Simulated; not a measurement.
# Relaxation around a K vacancy in KZnF₃

A K vacancy in KZnF₃, a crystal with space group Pm3̄m: charge state +1, in a supercell of 39 atoms whose total spin moment was set to 2 μB. The atoms were relaxed with PBEsol.

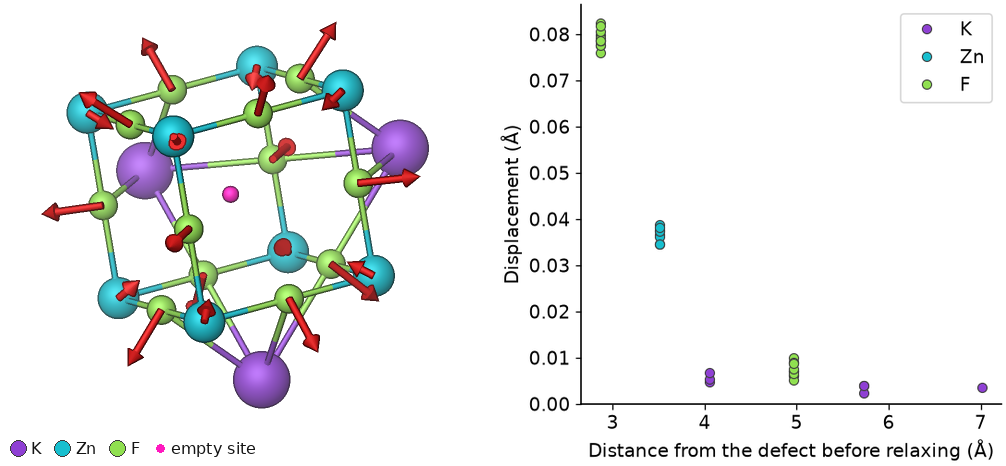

Left: the surroundings of the defect before relaxing, with arrows 18 times as long as the displacements. Right: how far each atom moves.

The nearest neighbours of the empty site are twelve F. Their distance from it grows from 2.87 to 2.94 Å on average. The largest displacement is 0.08 Å; beyond 4.1 Å, half the shortest distance between a defect and its periodic image, no atom moves by more than 0.01 Å.

Measured cost: 93 s on 2 threads of Arm Neoverse V2, shared host (relaxation of atoms, PBEsol, spin-polarised, K7Zn8F24, 39 atoms, charge +1, k-mesh 1×1×1, cutoff 420 eV).
